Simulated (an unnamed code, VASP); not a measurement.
# Cross-check of BP between VASP and the unnamed code

One calculation is typed for both programs; each brings its own data sets and cutoff. How far apart do they land? The cell comes out of the VASP series on this material, whose earlier steps may have relaxed, scaled or displaced it; both programs get it as it stands.

Method: plane waves, with VASP 6.6.1 beside it; relaxation of cell and atoms at PBEsol with D3(BJ), in the unnamed code.

**1. The structure**

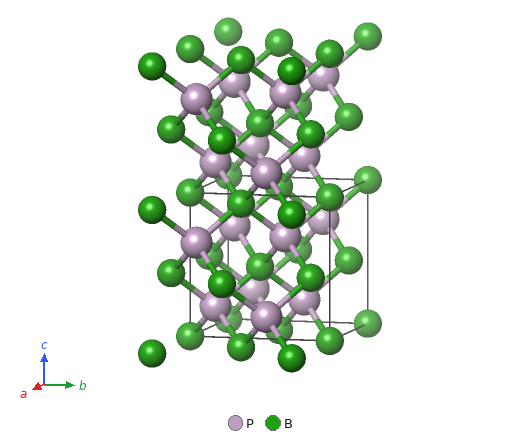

Start, viewed slightly off an axis; phosphorus pink, boron green. 2×1×2 cells are drawn. This picture shows the conventional cell, with its axes. Bonds to atoms that aren't drawn are left out. Some periodic images of atoms are drawn too.

**2. The unnamed code: relaxation of cell and atoms, PBEsol with D3(BJ)**

The unnamed code runs on its default PAW (the set named soft_2) files.

The relaxed volume is the usual yardstick between codes: its relative difference is about their pressure difference at one cell divided by the bulk modulus.

The input, input.yaml:

```yaml
crystal:
  lattice:
    - [0.0, 2.2449485403, 2.2449485403]
    - [2.2449485403, 0.0, 2.2449485403]
    - [2.2449485403, 2.2449485403, 0.0]
  atoms:
    - { symbol: P, position: [0.75, 0.75, 0.75] }
    - { symbol: B, position: [0.0, 0.0, 0.0] }
hamiltonian:
  xc: pbesol
  pseudopotentials: { kind: paw }
  dispersion: d3bj
kpoints:
  mp_grid: { grid: [8, 8, 8] }
scf:
  occupations: { method: gaussian, width: 0.03 }
relax:
  f_tol: 0.01
  max_steps: 60
  cell: { stress_tol: 0.05 }
output:
  forces: true
  stress: true
```

Run with:

```sh
> dft run input.yaml --threads 4 --pin off --max-ram 9216MiB --backend cpu --events-out ev --progress --plain --runs-dir out
```

Numbers of over 12 decimals in the logs are rounded to 6 here.

Output:

```text
Engine: dft, aarch64-unknown-linux-gnu
Pseudopotentials: kind: paw
Pseudopotential: P, paw, valence charge 5, recommended cutoff 420 eV (normal), P.paw
Pseudopotential: B, paw, valence charge 3, recommended cutoff 420 eV (normal), B.paw
Functional definition: PBEsol
  exchange = pbesol_x
  correlation = pbesol_c
Crystal: 2 atoms, lattice volume = 22.628 Å³
Basis set: ecut = 420 eV, 459 PW (Γ), exchange–correlation on 48×48×48 points (8 copies of the dense FFT grid, shifted against one another)
Bands: 8, of which v1, the nominal top of the filled ones, is band 4 counted from 1 (3 counted from 0)
Symmetry: 24 space group operations
Space group: F-43m (ITA 216), of the structure as read, at distance tolerance 2.8e-5 Å
k-points: 29 of 512 (time reversal used)
Non-local potential: P, projectors of the file, l = 0: 2, l = 1: 2, l = 2: 2
Non-local potential: B, projectors of the file, l = 0: 2, l = 1: 2, l = 2: 1
PAW form: soft (Blöchl's): semilocal exchange-correlation on the pseudo side does not see the compensation charge
PAW frozen core: P, regenerated for the run's functional, and the local potential with it (the file was generated under x = pbe(κ = 0.804, μ = 0.219515), c = pbe(β = 0.066725))
PAW frozen core: B, regenerated for the run's functional, and the local potential with it (the file was generated under x = pbe(κ = 0.804, μ = 0.219515), c = pbe(β = 0.066725))
PAW one-centre angular grid: P, 110 points (default); XC on 64 Gauss nodes
PAW one-centre angular grid: B, 110 points (default); XC on 64 Gauss nodes
Initial density: superposition of atomic densities (neutral atoms: chi_scale 0, normalization atom), corrected by the library's trained network
Initial wavefunctions: pseudopotential atomic-orbital guess
Functional: x = pbesol(κ = 0.804, μ = 0.123457), c = pbesol(β = 0.046)
SCF iter   1: F=—  HF=-894.101321 eV  |F-HF|=—  |Δ(HF+E_count)|=         —  Δρ=4.63e-3  dr2=5.79e-3  ethr=1.77e-3  ⟨swp⟩=6.2  Hψ=2141  notcnv=0
preconditioner: auto → none  [insulator: Δε(μ)=1.095 eV  Ē_g=12.989 eV  σ=0.030 eV  W_gap=1.00  n_scr=0 (ndim 8)  ℏωp=22.1 eV  f_vac=0.000  D(μ)=0.00/eV (n_scr^D=0)  ε∞_Penn≈3.9]
SCF iter   2: F=—  HF=-894.099976 eV  |F-HF|=—  |Δ(HF+E_count)|=   1.35e-3  Δρ=1.65e-3  dr2=6.41e-4  ethr=7.24e-5  ⟨swp⟩=2.5  Hψ=628  notcnv=0
SCF iter   3: F=—  HF=-894.099831 eV  |F-HF|=—  |Δ(HF+E_count)|=   1.45e-4  Δρ=5.44e-4  dr2=5.70e-5  ethr=8.01e-6  ⟨swp⟩=2.4  Hψ=348  notcnv=0
SCF iter   4: F=—  HF=-894.099832 eV  |F-HF|=—  |Δ(HF+E_count)|=   9.35e-7  Δρ=1.26e-4  dr2=1.81e-6  ethr=7.12e-7  ⟨swp⟩=2.0  Hψ=348  notcnv=0
SCF iter   5: F=—  HF=-894.099833 eV  |F-HF|=—  |Δ(HF+E_count)|=   1.02e-6  Δρ=2.91e-5  dr2=2.39e-7  ethr=2.27e-8  ⟨swp⟩=2.5  Hψ=344  notcnv=0
SCF iter   6: F=-894.099833 eV  HF=-894.099833 eV  |F-HF|=1.52e-8  |Δ(HF+E_count)|=   7.18e-8  Δρ=8.93e-6  dr2=2.12e-8  ethr=1.25e-9  ⟨swp⟩=4.0  Hψ=693  notcnv=0
SCF 1 converged in 6 iterations: F = -894.099833 eV  dr2 = 2.12e-8
  greatest PAW one-centre occupation: 0.773 electrons in one spin orbital (limit 2), on the P atom at site 0 (counted from 0), in its partial waves of l = 0
relax step   1: F+E_penalty+E_count = -894.09983307 eV  Δ(F+E_penalty+E_count) = +0.000e0 eV  max|allowed force component| = 2.868e-16 eV/Å  Δτ_max = 0.0000 Å  P = -0.145 GPa  Ω = 22.628 Å³  (6 SCF iters, dr2 threshold 1.00e-7 eV, accepted)
[...]
relax step   2: F+E_penalty+E_count = -894.09984861 eV  Δ(F+E_penalty+E_count) = -1.554e-5 eV  max|allowed force component| = 5.551e-17 eV/Å  Δτ_max = 0.0000 Å  P = -0.066 GPa  Ω = 22.618 Å³  energy of the carried Pulay correction = +8.963e-6 eV  (3 SCF iters, dr2 threshold 5.26e-8 eV, accepted)
[...]
relax step   3: F+E_penalty+E_count = -894.09985787 eV  Δ(F+E_penalty+E_count) = -9.260e-6 eV  max|allowed force component| = 5.551e-17 eV/Å  Δτ_max = 0.0000 Å  P = -0.000 GPa  Ω = 22.610 Å³  energy of the carried Pulay correction = +1.649e-5 eV  (3 SCF iters, dr2 threshold 1.10e-8 eV, accepted)
[...]
relax step   4: F+E_penalty+E_count = -894.09985787 eV  Δ(F+E_penalty+E_count) = -9.712e-10 eV  max|allowed force component| = 9.946e-17 eV/Å  Δτ_max = 0.0000 Å  P = -0.001 GPa  Ω = 22.610 Å³  stress off target by 8.92e-4 GPa  SCF on the basis re-selected at this cell (its energy is not comparable with the rows above)  (4 SCF iters)
basis re-selected at this cell: Δ(F+E_penalty+E_count) = -9.712e-10 eV, ΔP = -0.001 GPa vs the last step (what re-selecting the basis moved, of the pressure what is left beyond the Pulay correction that the steps carried, after the strain that the cell walked since its last selection, with what the two solves' SCF thresholds leave and, on support functions, any second-order correction that the steps lacked; it is no  [...]
SCF converged after 4 iterations
Free energy (F): -894.099858 eV
Harris-Foulkes:  -894.099858 eV  (|F-HF|=6.37e-12)
Internal energy: -894.099858 eV  (E = F + TS)
E sigma→0 (E₀):  -894.099858 eV
Fermi energy:    10.240989 eV
--- Per-component energies (eV) ---
  E_band       = 24.284455
  E_kinetic    = 123.066015
  E_local      = -65.395078  (includes V_loc(G=0)·N_el)
  E_nonlocal   = 45.436782
  E_hartree    = 16.341355
  E_xc         = -94.753451
  E_vxc        = -101.079972  (∫ρ·V_xc dr)
  E_paw        = -629.709267  (= ΣΔE_a)
  E_vpaw       = -10.425995  (= ΣTr[D̂ρ^β])
  E_aug_tail   = 0.000000  (compensation charges beyond the density's cutoff)
  E_ewald      = -288.628713
  E_disp       = -0.518308  (pairwise vdW)
  E_core_change = 0.060807  (= ΣΔE_core)
  E_smearing   = -0.000000  (= −TS)
  E_closure    = 0.000000  (closes the sum)
  Σ components = -894.099858   (vs F -894.099858, Δ=0.00e0)
--- Forces (eV/Å), atoms counted from 1 ---
  atom   1  P      0.00000000     0.00000000    -0.00000000
  atom   2  B      0.00000000    -0.00000000     0.00000000
  max |Σ_I F_I| component: 1.34e-16 eV/Å
--- Stress (GPa, compression-positive) ---
       -0.000892      -0.000000      -0.000000
       -0.000000      -0.000892       0.000000
       -0.000000       0.000000      -0.000892
  P = ⅓ Tr σ = -0.0009 GPa (-0.009 kbar)
--- Relaxed structure (3 steps of the walk, 3 accepted, 1 SCFs on fresh bases) ---
  F+E_penalty+E_count = -894.09985787 eV   max|allowed force component| = 9.946e-17 eV/Å   (the final SCF, on the basis selected at the relaxed cell)
  cell:  # Å, volume = 22.6097 Å³
    - [0, 2.244338, 2.244338]
    - [2.244338, 0, 2.244338]
    - [2.244338, 2.244338, 0]
  atoms:
    - { symbol: P, position: [0.750000, 0.750000, 0.750000] }
    - { symbol: B, position: [0, 0, 0] }
```

Elapsed: 1.2 s, on 4 threads of Arm Neoverse V1, shared host; peak memory 0.28 GiB; 3 s of CPU time.

**3. VASP: relaxation of cell and atoms, PBEsol with D3(BJ)**

The same cell, functional, mesh and smearing now go to VASP, with its own data sets and cutoff.

Lines of VASP's logs that name or quote its potential files are left out.

The input, INCAR:

```
SYSTEM = BP
PREC = Accurate
ENCUT = 450
EDIFF = 1E-06
NELM = 100
ISMEAR = 0
SIGMA = 0.03
LREAL = .FALSE.
ALGO = Normal
GGA = PS
IVDW = 12
NBANDS = 10
LORBIT = 11
LWAVE = .FALSE.
LCHARG = .FALSE.
KPAR = 2
IBRION = 2
NSW = 50
ISIF = 3
EDIFFG = -0.01
```

The input, POSCAR:

```
BP
1.0
    0.0000000000      2.2449485403      2.2449485403
    2.2449485403      0.0000000000      2.2449485403
    2.2449485403      2.2449485403      0.0000000000
P B
1 1
Direct
    0.7500000000      0.7500000000      0.7500000000
    0.0000000000      0.0000000000      0.0000000000
```

The input, KPOINTS:

```
Automatic mesh
0
Gamma
8 8 8
0 0 0
```

Potentials, in the order of the species: P and B (PBE family, release 64).

Run with:

```sh
> mpirun -np 2 vasp_std
```

Output:

```text
[banner, memory and clock lines left out]
running    2 mpi-ranks, on    1 nodes
 distrk:  each k-point on    1 cores,    2 groups
 distr:  one band on    1 cores,    1 groups

 POSCAR found type information on POSCAR P B
 POSCAR found :  2 types and       2 ions
|                                                                             |
|               ----> ADVICE to this user running VASP <----                  |
|                                                                             |
|     You enforced a specific xc type in the INCAR file but a different       |
|     [... a line on the potential file left out ...]
|     I HOPE YOU KNOW WHAT YOU ARE DOING!                                     |
|                                                                             |

 LDA part: xc-table for (Slater+PW92), standard interpolation
 POSCAR, INCAR and KPOINTS ok, starting setup
 FFT: planning ... GRIDC
 FFT: planning ... GRID_SOFT
 FFT: planning ... GRID
 WAVECAR not read
 entering main loop
       N       E                     dE             d eps       ncg     rms          rms(c)
DAV:   1     0.566140994606E+01    0.56614E+01   -0.36003E+03   580   0.636E+02
DAV:   2    -0.139878074382E+02   -0.19649E+02   -0.18947E+02   822   0.105E+02
DAV:   3    -0.144418356182E+02   -0.45403E+00   -0.45329E+00   688   0.143E+01
DAV:   4    -0.144437324169E+02   -0.18968E-02   -0.18966E-02   726   0.108E+00
DAV:   5    -0.144437411717E+02   -0.87548E-05   -0.87547E-05   698   0.669E-02    0.736E+00
DAV:   6    -0.137842894599E+02    0.65945E+00   -0.14359E+00   642   0.558E+00    0.395E+00
DAV:   7    -0.136749964044E+02    0.10929E+00   -0.27871E-01   730   0.278E+00    0.124E+00
DAV:   8    -0.136652370692E+02    0.97593E-02   -0.28596E-02   682   0.988E-01    0.190E-01
DAV:   9    -0.136653622045E+02   -0.12514E-03   -0.66240E-04   660   0.191E-01    0.108E-01
DAV:  10    -0.136654216433E+02   -0.59439E-04   -0.12274E-04   690   0.700E-02    0.230E-02
DAV:  11    -0.136654250895E+02   -0.34462E-05   -0.45605E-06   738   0.140E-02    0.256E-02
DAV:  12    -0.136654254366E+02   -0.34703E-06   -0.17102E-06   420   0.657E-03
   1 F= -.14183174E+02 E0= -.14183174E+02  d E =-.141832E+02
 curvature:   0.00 expect dE= 0.000E+00 dE for cont linesearch  0.000E+00
 trial: gam= 0.00000 g(F)=  0.138E-47 g(S)=  0.149E-07 ort = 0.000E+00 (trialstep = 0.100E+01)
 search vector abs. value=  0.150E-07
 reached required accuracy - stopping structural energy minimisation
```

From OUTCAR (step 3):

```text
ion  position               nearest neighbor table
   1  0.750  0.750  0.750-   2 1.94   2 1.94   2 1.94   2 1.94
   2  0.000  0.000  0.000-   1 1.94   1 1.94   1 1.94   1 1.94

  LATTYP: Found a face centered cubic cell.
 ALAT       =     4.4898970806

 Subroutine GETGRP returns: Found 24 space group operations
 (whereof 24 operations were pure point group operations)

The static configuration has the point symmetry T_d .

 Found     29 irreducible k-points:

   k-points           NKPTS =     29   k-points in BZ     NKDIM =     29   number of bands    NBANDS=     10

   dimension x,y,z NGX =    24 NGY =   24 NGZ =   24
   dimension x,y,z NGXF=    48 NGYF=   48 NGZF=   48

   ENCUT  =  450.0 eV  33.07 Ry    5.75 a.u.   5.49  5.49  5.49*2*pi/ulx,y,z

   NELECT =       8.0000    total number of electrons

 k-points in reciprocal lattice and weights: Automatic mesh
   0.00000000  0.00000000  0.00000000       0.002
   0.12500000  0.00000000  0.00000000       0.016
   0.25000000  0.00000000  0.00000000       0.016
   0.37500000  0.00000000  0.00000000       0.016
   0.50000000  0.00000000  0.00000000       0.008
   0.12500000  0.12500000  0.00000000       0.012
   0.25000000  0.12500000  0.00000000       0.047
   0.37500000  0.12500000  0.00000000       0.047
   0.50000000  0.12500000  0.00000000       0.047
[...]
-0.37500000  0.50000000  0.12500000       0.023
  -0.25000000  0.50000000  0.25000000       0.012

 average (electrostatic) potential at core
       1 -80.8036       2 -24.4207

 E-fermi :   7.9225

 k-point     1 :       0.0000    0.0000    0.0000
  band No.  band energies     occupation
      1      -7.9981      2.00000
      2       7.7888      2.00000
      3       7.7888      2.00000
      4       7.7888      2.00000
      5      11.1942      0.00000
      6      11.1942      0.00000
      7      11.1942      0.00000
      8      15.6199      0.00000
      9      19.2539      0.00000
    ...

 k-point     2 :       0.1250    0.0000    0.0000
  band No.  band energies     occupation
      1      -7.7087      2.00000
      2       5.8840      2.00000
      3       7.3439      2.00000
      4       7.3439      2.00000
      5      11.7727      0.00000
      6      11.8074      0.00000
      7      11.8074      0.00000
      8      16.3459      0.00000
      9      19.0269      0.00000
    ...

 k-point     3 :       0.2500    0.0000    0.0000
  band No.  band energies     occupation
      1      -6.8578      2.00000
      2       2.8119      2.00000
      3       6.6357      2.00000
      4       6.6357      2.00000
      5      11.8966      0.00000
      6      12.5766      0.00000
      7      12.5766      0.00000
      8      17.5945      0.00000
      9      18.7616      0.00000
    ...

 Edisp (eV)   -0.51775

  Total      -0.00045    -0.00045    -0.00045    -0.00000     0.00000     0.00000
  in kB      -0.03209    -0.03209    -0.03209    -0.00000     0.00000     0.00000
  external pressure =       -0.03 kB  Pullay stress =        0.00 kB

  energy-cutoff  :      450.00
  volume of cell :       22.63
      direct lattice vectors                 reciprocal lattice vectors
     0.000000000  2.244948540  2.244948540    -0.222722254  0.222722254  0.222722254
     2.244948540  0.000000000  2.244948540     0.222722254 -0.222722254  0.222722254
     2.244948540  2.244948540  0.000000000     0.222722254  0.222722254 -0.222722254

 POSITION                                       TOTAL-FORCE (eV/Angst)
 -----------------------------------------------------------------------------------
      3.36742      3.36742      3.36742        -0.000000     -0.000000     -0.000000
      0.00000      0.00000      0.00000         0.000000      0.000000      0.000000
 -----------------------------------------------------------------------------------
    total drift:                               -0.000000     -0.000000     -0.000000

  FREE ENERGIE OF THE ION-ELECTRON SYSTEM (eV)
  ---------------------------------------------------
  free  energy   TOTEN  =       -14.1831736805 eV

  energy  without entropy=      -14.1831736805  energy(sigma->0) =      -14.18317368

 reached required accuracy - stopping structural energy minimisation

 total charge
# of ion       s       p       d       tot
------------------------------------------
    1        0.990   1.591   0.000   2.580
    2        0.671   1.308   0.000   1.979
--------------------------------------------------
tot          1.660   2.899   0.000   4.559

[... 3 further parts left out ...]
```

**4. Comparison**

Known differences besides the PAW data sets themselves: both relaxations stop at a tolerance, which leaves soft axes loose, and VASP keeps its plane-wave basis; the cutoff is 420 eV in the unnamed code and 450 eV in VASP; the unnamed code makes its cores anew for this functional, VASP keeps those of its PBE data sets; VASP leaves aspherical gradient terms in its spheres out (LASPH is not set), the unnamed code keeps them; the unnamed code adds a Pulay correction to the stress that steers its cell, VASP none. Total energies have different zeros and are not compared.

Compared:

```csv
quantity,unnamed code,VASP,difference
volume (Å³),22.61,22.63,-0.08 %
"edge a after relaxation, in the typed setting (Å)",3.174,3.175,-0.03 %
```

The walks stopped with 0.00 GPa left in the unnamed code and 0.00 GPa in VASP; each walk ends within a tolerance, so the volume difference is uncertain by about these residues over the bulk modulus, most in soft cells.

**5. Results**

- difference in volume (relaxation of cell and atoms, PBEsol with D3(BJ)): -0.082 %

What this shows: The difference in volume is -0.082 % (relaxation of cell and atoms, PBEsol with D3(BJ)), within the 1.2 % picked in this series as the mark of a large difference, as far as the stopping tolerances let one tell. Differences of this kind measure data sets and numerical settings, not the functional's error against experiment.

[Lines on the potential files, build, host, timing and source positions are cut from VASP's logs without a mark.]

[Logs are printed without paths, hosts, clocks, repeated set-up lines and the standing remarks that a program may print on its own settings, such as how far it seeks lower states.]

[Hosts, paths, dates, database ids (printed as entryN), source tags and the programs' standing remarks are cut or masked in the printed files.]
